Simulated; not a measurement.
# The antisite N_Al in AlN (F-43m) at charge 0, part 2 of 2

How does the lattice of AlN (F-43m) respond to N_Al at charge 0, and which states lie at the filling edge? The model is a cell of 54 host atoms with 1 Al taken out and 1 N put in.

Plane-wave PAW DFT, r2SCAN and PBEsol; relaxation and single points of a defect supercell.

So far. Step 2 (Geometry, r2SCAN): Among the atoms that came to bonding distance: N36–N35 1.28 Å (from 1.89).

### 3. Single point on the relaxed structure

Level of this step: plane-wave PAW DFT, r2SCAN; single point of a neutral defect supercell on the structure relaxed with r2SCAN.

Defect states can disperse in a cell of this size, so the energy is taken again at a 2×2×2 shifted mesh, on the relaxed structure. This run also reports how far each state near the gap is spread.

The sampling is now a 2×2×2 shifted mesh.

Input file q0.point/input.yaml:

```yaml
crystal:
  checkpoint: "../q0.relax.run"
  host: checkpoint
basis:
  ecutwfc: 500
  xc_grid: 2
hamiltonian:
  xc: r2scan
kpoints:
  mp_grid: { grid: [2, 2, 2], shift: [0.5, 0.5, 0.5] }
scf:
  occupations: { method: fermi_dirac, width: 0.01 }
  max_iter: 80
output:
  forces: true
  eigenvalues: true
  charged_corrections:
    epsilon: 4.64
    static_epsilon: 8.52
    defect_position: [0.333333, 0.666667, 0.666667]
  eigenstates: { localisation: true }
  populations: true
  band_densities: [{ bands: [v1, v1] }, { bands: [c1, c1] }]
  write_density: true
  write_potential: true
  volumetric_format: npy
checkpoint:
  read: "../q0.relax.run"
  write: "../q0.point.run"
  compress: false
  write_wavefunctions: false
  write_every: 100000
```

Started as:

```
> dft run input.yaml --threads 4 --pin off --max-ram 7536MiB --backend cpu --events-out ev --progress --plain --runs-dir out
```

Numbers of over 12 decimals in the logs are rounded to 6 here.

The program printed:

```text
[...]
crystal.checkpoint: the structure is that of <dir>, a `relax` run, at its step 15: its result, under r2scan at a charge of 0 e; 54 atoms read, 0 with a starting moment; crystal.structure_sha256 for this input is
[...]
Crystal: 54 atoms, lattice volume = 563.217 Å³
Basis set: ecut = 500 eV, 14331 PW (Γ), exchange–correlation on 144×144×144 points (8 copies of the dense FFT grid, shifted against one another)
Bands: 163, of which v1, the nominal top of the filled ones, is band 109 counted from 1 (108 counted from 0)
Symmetry: 1 space group operations
[...]
k-points: 4 of 8 (time reversal used)
[...]
Stability of the state it starts from, as read at its close in the unpolarized treatment: not read negative (Ritz values of 1 − χ₀K, real part plus size of imaginary part, from 1.2 to 3.6, by its mixing steps under no symmetry)
[...]
SCF iter   8: F=-24901.841365 eV  HF=-24901.841365 eV  |F-HF|=1.15e-9  |Δ(HF+E_count)|=   1.93e-8  Δρ=2.15e-6  dr2=1.65e-8  dr2_τ=1.94e-9  ethr=4.59e-11  ⟨swp⟩=13.0  Hψ=4145  notcnv=0
SCF 1 converged in 8 iterations: F = -24901.841365 eV  dr2 = 1.65e-8
[...]
SCF converged after 8 iterations
Free energy (F): -24901.841365 eV
[...]
Internal energy: -24901.841365 eV  (E = F + TS)
E sigma→0 (E₀):  -24901.841365 eV
Fermi energy:    8.773478 eV
[...]
--- Forces (eV/Å), atoms counted from 1 ---
  atom   1  Al     0.03648046     0.04396584     0.04335855
  atom   2  N     -0.04679503    -0.04261182    -0.04373645
  [... 2 atoms left out ...]
  atom   5  Al     0.03455339     0.02384393     0.04373289
  [... 11 atoms left out ...]
  atom  17  Al     0.04134092     0.07151594     0.07115492
  atom  18  N     -0.15817158    -0.05379103    -0.05447754
  [... 2 atoms left out ...]
  atom  21  Al     0.04358937     0.02402552     0.03390143
  [... 7 atoms left out ...]
  atom  29  Al     0.07110599     0.04202215     0.07067810
  atom  30  N     -0.05441142    -0.15810331    -0.05486348
  [... 2 atoms left out ...]
  atom  33  Al     0.07195422     0.07224946     0.04170737
  atom  34  N     -0.05396475    -0.05414641    -0.15885587
  atom  35  N      0.03892770     0.03949059     0.03945660
  atom  36  N      0.11997906     0.11985681     0.11908729
  [... 18 atoms left out ...]
  max |Σ_I F_I| component: 5.38e-2 eV/Å
--- Band table (eV) ---
[...]
[... further k-points left out ...]
--- Löwdin populations: 54 sites ---
  site symbol       q [e]
     0     Al      1.8667
     1      N      6.0599
  [... 2 atoms left out ...]
     4     Al      1.8684
  [... 11 atoms left out ...]
    16     Al      1.8687
    17      N      5.9255
  [... 2 atoms left out ...]
    20     Al      1.8684
  [... 7 atoms left out ...]
    28     Al      1.8688
    29      N      5.9255
  [... 2 atoms left out ...]
    32     Al      1.8687
    33      N      5.9254
    34      N      4.9219
    35      N      5.4620
  [... 18 atoms left out ...]
  spilling = 0.008431 (of n_electrons = 218.000000)
--- Band densities, each state counted as filled ---
  window                                       electrons  max residual (eV)  cut levels
  bands: [v1, v1]                               2.000000             1.1e-9           0
  bands: [c1, c1]                               2.000000             2.3e-4           1
```

Elapsed: 48 s, on 4 threads of Arm Neoverse V1, shared host; peak memory 2.5 GiB; 3 min of CPU time.

In the SCF lines HF is the Harris–Foulkes energy and dr2 the Hartree energy of the density residual, in eV; the loop may stop once dr2 is under the threshold and the program's other checks hold. Hψ counts applications of the Hamiltonian.

Under r2SCAN at a 2×2×2 shifted mesh the largest force component on this structure is 0.16 eV/Å, so it isn't at rest in these settings.

States next to the filling edge at the first k-point, on the run's own zero (eigenstates.tsv). The participation number counts the atoms that a state is spread over, of 54; bands count from 0.

| spin | band | energy (eV) | occupation | participation | largest share on | share |
| --- | --- | --- | --- | --- | --- | --- |
| both | 103 | 6.264 | 2.00 | 19.9 | N34 | 0.09 |
| both | 104 | 6.382 | 2.00 | 23.7 | N16 | 0.09 |
| both | 105 | 6.383 | 2.00 | 23.7 | N28 | 0.08 |
| both | 106 | 7.029 | 2.00 | 9.1 | N30 | 0.23 |
| both | 107 | 7.029 | 2.00 | 9.1 | N34 | 0.22 |
| both | 108 | 7.632 | 2.00 | 6.8 | N18 | 0.20 |
| both | 109 | 9.626 | 0.00 | 5.0 | N35 | 0.38 |
| both | 110 | 9.626 | 0.00 | 5.0 | N35 | 0.38 |
| both | 111 | 11.649 | 0.00 | 47.0 | Al23 | 0.03 |
| both | 112 | 11.879 | 0.00 | 47.8 | Al11 | 0.04 |
| both | 113 | 11.880 | 0.00 | 47.8 | Al15 | 0.04 |

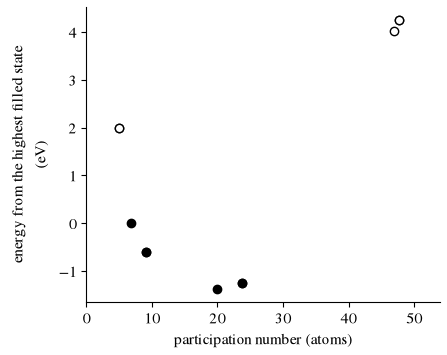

States next to the filling edge at the first k-point: energy against spread. Filled marks are occupied, open marks empty.

Under r2SCAN at the first k-point of a 2×2×2 shifted mesh, the highest filled state is spread over 7 of 54 atoms, and the lowest empty one, 1.99 eV above it, is spread over 5 of 54 atoms.

Löwdin populations of the atoms near the centre, and their excess over far atoms of the same element, which can also hold differences between inequivalent host sites (the log counts sites from 0):

| atom | distance from the centre (Å) | electrons | excess |
| --- | --- | --- | --- |
| N35 | 0.40 | 4.922 | -1.139 |
| N36 | 1.69 | 5.462 | -0.599 |
| N34 | 2.06 | 5.925 | -0.135 |
| N18 | 2.06 | 5.925 | -0.135 |
| N30 | 2.06 | 5.925 | -0.135 |
| Al33 | 3.06 | 1.869 | -0.002 |
| Al17 | 3.06 | 1.869 | -0.002 |
| Al29 | 3.06 | 1.869 | -0.001 |

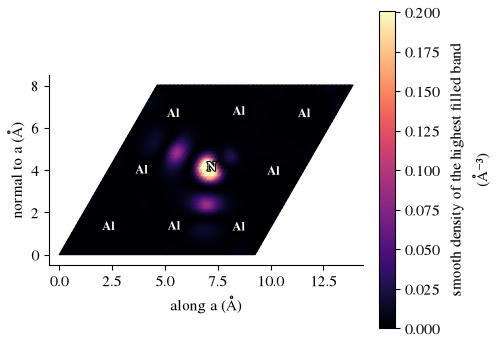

Smooth density of the highest filled band in the ac plane at fractional y = 0.667, through the centre, with atoms of Al and N within 0.45 Å of it.

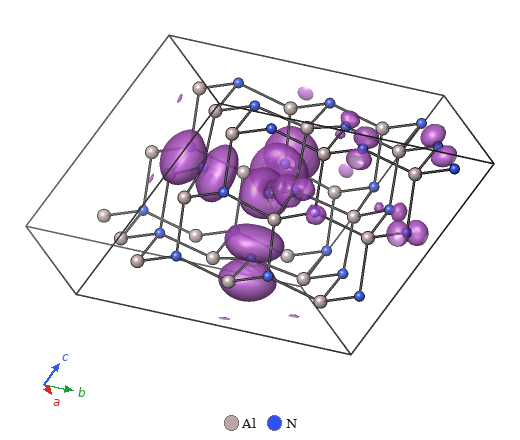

Surface of smooth density of the highest filled band = 0.02 Å⁻³, which holds about 70 % of the integral of its size.

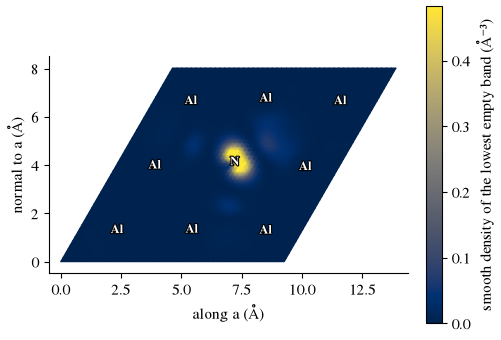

Smooth density of the lowest empty band in the ac plane at fractional y = 0.667, through the centre, with atoms of Al and N within 0.45 Å of it.

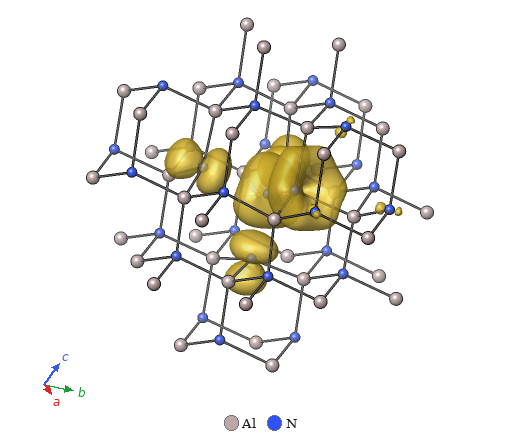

Surface of smooth density of the lowest empty band = 0.018 Å⁻³, which holds about 70 % of the integral of its size. Atoms within 5.5 Å of the centre are drawn.

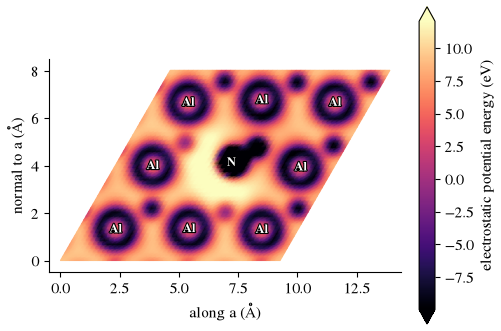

Electrostatic potential energy in the ac plane at fractional y = 0.667, through the centre, with atoms of Al and N within 0.45 Å of it. With pseudopotentials it is smooth inside the atoms' cores, unlike the true potential.

### 4. Single point, PBEsol

PBEsol on the same structure is run to see how far the result rests on the functional, though not on the errors that semilocal functionals share.

Input file q0.pbesol/input.yaml:

```yaml
crystal:
  checkpoint: "../q0.relax.run"
  host: checkpoint
basis:
  ecutwfc: 420
  xc_grid: 2
hamiltonian:
  xc: pbesol
kpoints:
  mp_grid: { grid: [2, 2, 2], shift: [0.5, 0.5, 0.5] }
scf:
  occupations: { method: fermi_dirac, width: 0.01 }
  max_iter: 80
output:
  forces: true
  eigenvalues: true
  charged_corrections:
    epsilon: 4.64
    static_epsilon: 8.52
    defect_position: [0.333333, 0.666667, 0.666667]
checkpoint:
  write: "../q0.pbesol.run"
  compress: false
  write_wavefunctions: false
  write_every: 100000
```

The program printed:

```text
[...]
Crystal: 54 atoms, lattice volume = 563.217 Å³
Basis set: ecut = 420 eV, 10969 PW (Γ), exchange–correlation on 128×128×128 points (8 copies of the dense FFT grid, shifted against one another)
Bands: 163, of which v1, the nominal top of the filled ones, is band 109 counted from 1 (108 counted from 0)
Symmetry: 1 space group operations
[...]
k-points: 4 of 8 (time reversal used)
[...]
SCF iter   1: F=—  HF=-24304.327883 eV  |F-HF|=—  |Δ(HF+E_count)|=         —  Δρ=1.05e-2  dr2=7.02e-1  ethr=1.77e-3  ⟨swp⟩=6.0  Hψ=2989  notcnv=0  defer=97
[...]
SCF iter   3: F=—  HF=-24304.132639 eV  |F-HF|=—  |Δ(HF+E_count)|=   2.47e-2  Δρ=8.57e-4  dr2=7.32e-3  ethr=4.80e-5  ⟨swp⟩=2.0  Hψ=800  notcnv=0  defer=44
[...]
Internal energy: -24304.131332 eV  (E = F + TS)
E sigma→0 (E₀):  -24304.131332 eV
Fermi energy:    8.709642 eV
[...]
--- Forces (eV/Å), atoms counted from 1 ---
  atom   1  Al     0.03595783     0.05020471     0.05196100
  atom   2  N     -0.04130368    -0.04204918    -0.04212373
  [... 2 atoms left out ...]
  atom   5  Al     0.05696406    -0.00123335     0.08192479
  [... 11 atoms left out ...]
  atom  17  Al     0.03414907     0.02940055     0.03121931
  atom  18  N     -0.25226547     0.06477339     0.06394890
  [... 2 atoms left out ...]
  atom  21  Al     0.08141284    -0.00076973     0.05656697
  [... 7 atoms left out ...]
  atom  29  Al     0.03033468     0.03334907     0.03059345
  atom  30  N      0.06429248    -0.25233398     0.06376949
  [... 2 atoms left out ...]
  atom  33  Al     0.03142561     0.03020917     0.03520027
  atom  34  N      0.06435261     0.06427822    -0.25288687
  atom  35  N     -0.15394591    -0.15332528    -0.15354779
  atom  36  N      0.15742412     0.15749515     0.15650424
  [... 18 atoms left out ...]
  max |Σ_I F_I| component: 8.30e-5 eV/Å
--- Band table (eV) ---
[...]
[... further k-points left out ...]
[key lines of the parts left out:]
SCF converged after 7 iterations
Free energy (F): -24304.131332 eV
```

Elapsed: 17 s, on 4 threads; peak memory 1.8 GiB.

Under PBEsol at a 2×2×2 shifted mesh the largest force component on this structure is 0.25 eV/Å, so it isn't at rest in these settings. Filled and empty levels lie 1.10 eV apart.

From the caveats of place-levels on the r2SCAN run of this state at a 2×2×2 shifted mesh, each cut to its opening words:

- charge 0: its alignment with the host at atomic sites is doubtful: the mean over the far sites moves by +0.0650 eV from their farther parts to their nearer, more than [...]
- charge 0: its sublattices stand up to 0.0059 Å off the host's, which by the two runs' forces adds about -0.02 eV to its energy against the host's, and moves the band [...]

At this level the gap is 1.10 eV on the k-mesh of the self-consistent run, which can miss the band edges.

### 5. Results

```yaml
charge: 0
total_moment: none, the run has no spin polarisation
energy_gained_in_the_first_finished_relaxation_of_this_state_as_set_up: 2.12 eV, from the randomly displaced start
largest_displacement_from_the_ideal_sites_r2scan: 0.40 Å
neighbours_of_n35_r2scan: N 1.28, N 2.22, N 2.22, N 2.22, Al 2.84, Al 2.84, Al 2.84 Å
move_of_n35_off_its_site: 0.40 Å
highest_filled_state_at_the_first_k_point: spread over 7 of 54 atoms
lowest_empty_state_at_the_first_k_point: 1.99 eV above it, spread over 5 of 54 atoms
```

What this shows: At charge 0 the cell relaxes by 2.12 eV from its start (a figure that depends in part on that start) in its first finished relaxation; after the last one (r2SCAN) atoms stand up to 0.40 Å from the ideal sites; at the first k-point the highest filled state is spread over 7 of 54 atoms and the lowest empty one lies 1.99 eV above it. place-levels (r2SCAN) holds charge 0 at 0 μB, and puts (0/−1) at 2.60 eV above the valence top, with a gap of 3.93 eV. The energy fell by 2.117 eV from the randomly displaced start; against the sites as typed, N35 ends farthest off, by 0.40 Å, once the mean shift is taken out. Under r2SCAN at a 2×2×2 shifted mesh the largest force component on this structure is 0.16 eV/Å, so it isn't at rest in these settings. Keep in mind: r2SCAN makes the gap too small and tends to spread out bound carriers; force components of up to 0.16 eV/Å remain in a run at the final settings.

[Logs are printed without paths, hosts, clocks, repeated set-up lines and the standing remarks that a program may print on its own settings, such as how far it seeks lower states.]

[Hosts, paths, dates, database ids (printed as entryN), source tags and the programs' standing remarks are cut or masked in the printed files.]

[A defect's name tells the site on which it was built; relaxed atoms can leave that site.]

[For some hosts the program warned that the k-mesh of the response run may be too coarse for force constants and the static dielectric constant; such warnings are not shown here.]
